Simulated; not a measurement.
# AlGa₃N₄: 5 runs along one coordinate

System: AlGa₃N₄ (R3m, 8 atoms in the cell).
Method: DFT PBE, scalar-relativistic, plane waves, PAW, PAW set soft_1, no spin polarisation.

The 5 runs differ only in the geometry, by a strain of the cell at fixed fractional positions. Against run 3, the strain is εxx = −0.84 η, εxy = η, εxz = η, εyy = −0.84 η, εyz = η and εzz = −0.84 η. The structure derives from a Materials Project entry.

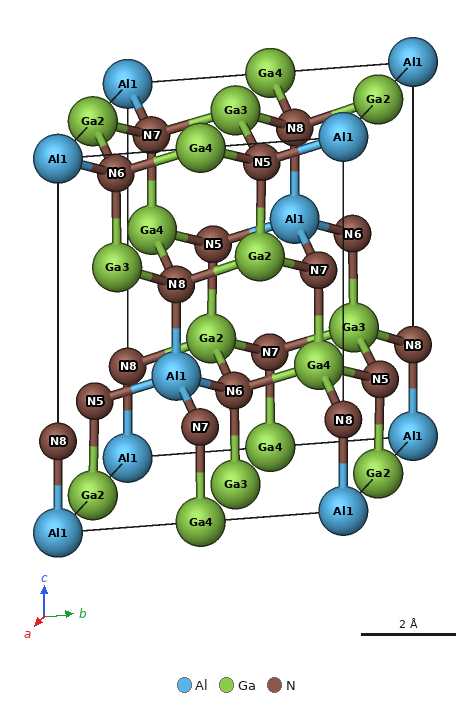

Figure 1. The structure of run 3 (ball-and-stick view of the cell 3 times as large as that of the calculation, set on its symmetry axes, seen slightly off an axis; atoms are numbered from 1 in the order of the input). An atom can appear more than once, as a periodic image.

**Input of run 3**
```yaml
crystal:
  lattice:
    - [4.5921629715, 0.0937176117, 0.0937176117]
    - [0.0937176117, 4.5921629715, 0.0937176117]
    - [0.0937176117, 0.0937176117, 4.5921629715]
  atoms:
    - { symbol: Al, position: [0.0, 0.0, 0.0] }
    - { symbol: Ga, position: [0.5, 0.5, 0.0] }
    - { symbol: Ga, position: [0.5, 0.0, 0.5] }
    - { symbol: Ga, position: [0.0, 0.5, 0.5] }
    - { symbol: "N", position: [0.755779768, 0.755779768, 0.244220232] }
    - { symbol: "N", position: [0.755779768, 0.244220232, 0.755779768] }
    - { symbol: "N", position: [0.244220232, 0.755779768, 0.755779768] }
    - { symbol: "N", position: [0.244220232, 0.244220232, 0.244220232] }
basis:
  ecutwfc: 520.0
kpoints:
  mp_grid: { grid: [8, 8, 8] }
hamiltonian:
  xc: pbe
  pseudopotentials: { kind: paw, paw: { folder: soft_1 } }
scf:
  occupations: { method: gaussian, width: 0.05 }
output:
  forces: true
  stress: true
  eigenvalues: true
```

Command:
```bash
dft run input.yaml --threads 2 --pin off --max-ram 4096MiB --backend cpu --events-out ev --progress --plain --runs-dir out
```

Run 4 differs from it as follows:
```diff
-    - [4.5921629715, 0.0937176117, 0.0937176117]
-    - [0.0937176117, 4.5921629715, 0.0937176117]
-    - [0.0937176117, 0.0937176117, 4.5921629715]
+    - [4.5189228978, 0.1863026698, 0.1863026698]
+    - [0.1863026698, 4.5189228978, 0.1863026698]
+    - [0.1863026698, 0.1863026698, 4.5189228978]
```

**Results, with one run withheld**

```csv
run,strain parameter η (%),"free energy per atom, from the lowest run given (meV)",pressure (GPa),gap on the mesh (eV)
1,−4.0964,104.31,−18.33,1.01
2,−2.0332,15.93,−14.42,1.46
3,0.0000,0.00,−7.42,1.63
4,2.0075,?,?,?
5,3.9852,269.38,19.55,1.17
```

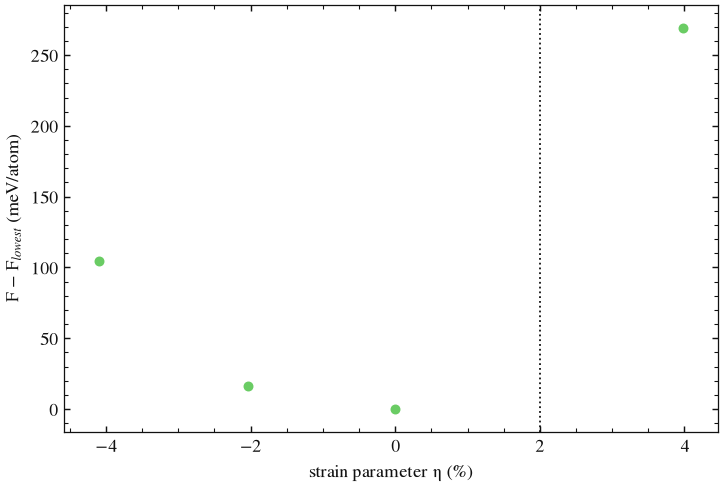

Figure 2. Free energy per atom of the runs given; the dotted line marks run 4.

Estimate the energy of run 4 from the others.

A quadratic polynomial in the coordinate, fitted to the 4 runs given, misses them by at most 7.19 meV per atom. With x = η + 0.5361, it reads F = −2.6814 + 9.1875 x + 11.231 x² (meV per atom). At run 4 it gives 93.35 meV per atom, and the run itself gives 76.46. The fit has its minimum at η = −0.9451 %. The fit misses that run by 16.89 meV per atom. The gap on the mesh lies between 1.01 eV (run 1) and 1.63 eV (run 3); run 4 has 1.55 eV. These are gaps of this functional on this mesh, which can miss the band edges; they aren't the measured gap.

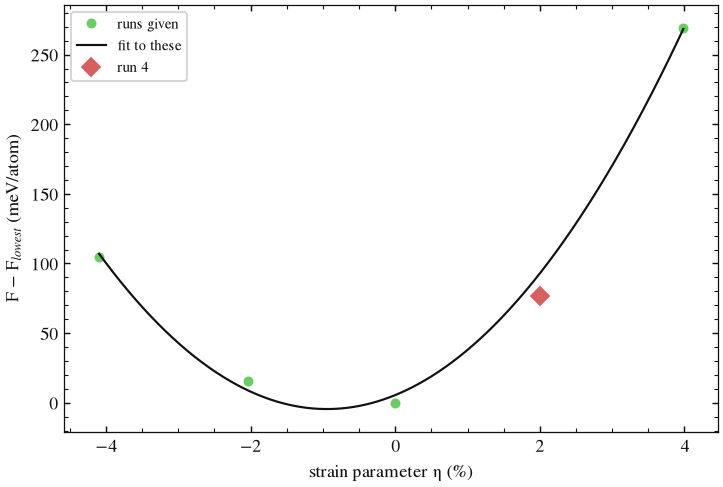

Figure 3. The fit and the withheld run.

**Output, shortened to warnings, some set-up lines, iterations and results (run 4)**
```
Basis set: ecut = 520 eV, 2513 PW (Γ), exchange–correlation on 72×72×72 points (8 copies of the dense FFT grid, shifted against one another)
Symmetry: 6 space group operations
k-points: 65 of 512 (time reversal used)
Initial density: superposition of atomic densities (chi_scale 0.1, normalization cell, long waves kept (reshape's long-wave potential 0.04 eV rms))
[...]
SCF iter   1: F=—  HF=-13430.372437 eV  |F-HF|=—  |Δ(HF+E_count)|=         —  Δρ=1.18e-1  dr2=1.20e1  ethr=3.10e-3  ⟨swp⟩=6.5  Hψ=9604  notcnv=0  defer=4
SCF iter   2: F=—  HF=-13427.251850 eV  |F-HF|=—  |Δ(HF+E_count)|=    3.12e0  Δρ=4.74e-2  dr2=1.14e0  ethr=3.10e-3  ⟨swp⟩=2.9  Hψ=5626  notcnv=0  defer=205
SCF iter   3: F=—  HF=-13427.026662 eV  |F-HF|=—  |Δ(HF+E_count)|=   2.25e-1  Δρ=1.96e-2  dr2=2.56e-1  ethr=1.84e-3  ⟨swp⟩=2.0  Hψ=2702  notcnv=0  defer=205
SCF iter   4: F=—  HF=-13426.988177 eV  |F-HF|=—  |Δ(HF+E_count)|=   3.85e-2  Δρ=3.06e-3  dr2=9.67e-3  ethr=4.14e-4  ⟨swp⟩=3.0  Hψ=4660  notcnv=0  defer=205
SCF iter   5: F=—  HF=-13426.986431 eV  |F-HF|=—  |Δ(HF+E_count)|=   1.75e-3  Δρ=2.76e-3  dr2=3.64e-3  ethr=1.56e-5  ⟨swp⟩=2.0  Hψ=4653  notcnv=0  defer=140
SCF iter   6: F=—  HF=-13426.987821 eV  |F-HF|=—  |Δ(HF+E_count)|=   1.39e-3  Δρ=1.14e-3  dr2=7.00e-4  ethr=5.87e-6  ⟨swp⟩=2.7  Hψ=4334  notcnv=0  defer=140
SCF iter   7: F=—  HF=-13426.988115 eV  |F-HF|=—  |Δ(HF+E_count)|=   2.94e-4  Δρ=2.95e-4  dr2=5.62e-5  ethr=1.13e-6  ⟨swp⟩=2.0  Hψ=4188  notcnv=0  defer=140
SCF iter   8: F=—  HF=-13426.988122 eV  |F-HF|=—  |Δ(HF+E_count)|=   7.35e-6  Δρ=7.07e-5  dr2=4.64e-6  ethr=9.07e-8  ⟨swp⟩=2.0  Hψ=4474  notcnv=0  defer=140
SCF iter   9: F=-13426.988123 eV  HF=-13426.988123 eV  |F-HF|=1.27e-8  |Δ(HF+E_count)|=   9.10e-7  Δρ=1.06e-5  dr2=9.23e-8  ethr=1.61e-10  ⟨swp⟩=8.5  Hψ=12459  notcnv=0
SCF 1 converged in 9 iterations: F = -13426.988123 eV  dr2 = 9.23e-8
SCF converged after 9 iterations
Free energy (F): -13426.988123 eV
Harris-Foulkes:  -13426.988123 eV  (|F-HF|=1.27e-8)
Internal energy: -13426.988123 eV  (E = F + TS)
E sigma→0 (E₀):  -13426.988123 eV
Fermi energy:    9.588175 eV
--- Per-component energies (eV) ---
  E_band       = -35.208528
  E_kinetic    = 875.881953
  E_local      = -4980.412698  (includes V_loc(G=0)·N_el)
  E_nonlocal   = -118.617627
  E_hartree    = 3009.399128
  E_xc         = -465.024870
  E_vxc        = -498.444730  (∫ρ·V_xc dr)
  E_paw        = -6971.473228  (= ΣΔE_a)
  E_vpaw       = -1332.400135  (= ΣTr[D̂ρ^β])
  E_aug_tail   = -0.000066  (compensation charges beyond the density's cutoff)
  E_ewald      = -4776.740716
  E_smearing   = -0.000000  (= −TS)
  E_closure    = 0.000000  (closes the sum)
  Σ components = -13426.988123   (vs F -13426.988123, Δ=0.00e0)
--- Forces (eV/Å), atoms counted from 1 ---
  atom   1  Al     0.32032206     0.32032206     0.32032206
  atom   2  Ga     0.29768495     0.29768495     0.28626528
  atom   3  Ga     0.29768495     0.28626528     0.29768495
  atom   4  Ga     0.28626528     0.29768495     0.29768495
  atom   5  N     -0.28709275    -0.28709275    -0.22860301
  atom   6  N     -0.28709275    -0.22860301    -0.28709275
  atom   7  N     -0.22860301    -0.28709275    -0.28709275
  atom   8  N     -0.39899557    -0.39899557    -0.39899557
  max |Σ_I F_I| component: 1.73e-4 eV/Å
--- Stress (GPa, compression-positive) ---
        3.542314     -13.429837     -13.429837
      -13.429837       3.542314     -13.429837
      -13.429837     -13.429837       3.542314
  P = ⅓ Tr σ = 3.5423 GPa (35.423 kbar)
```

Timing: 5 timed runs behind this (PBE single point; inputs of 8 atoms) took 18 to 40 s of wall time each (median 34 s), on 2 threads of Arm Neoverse N1. The hosts were shared with other jobs. The program was a development build.
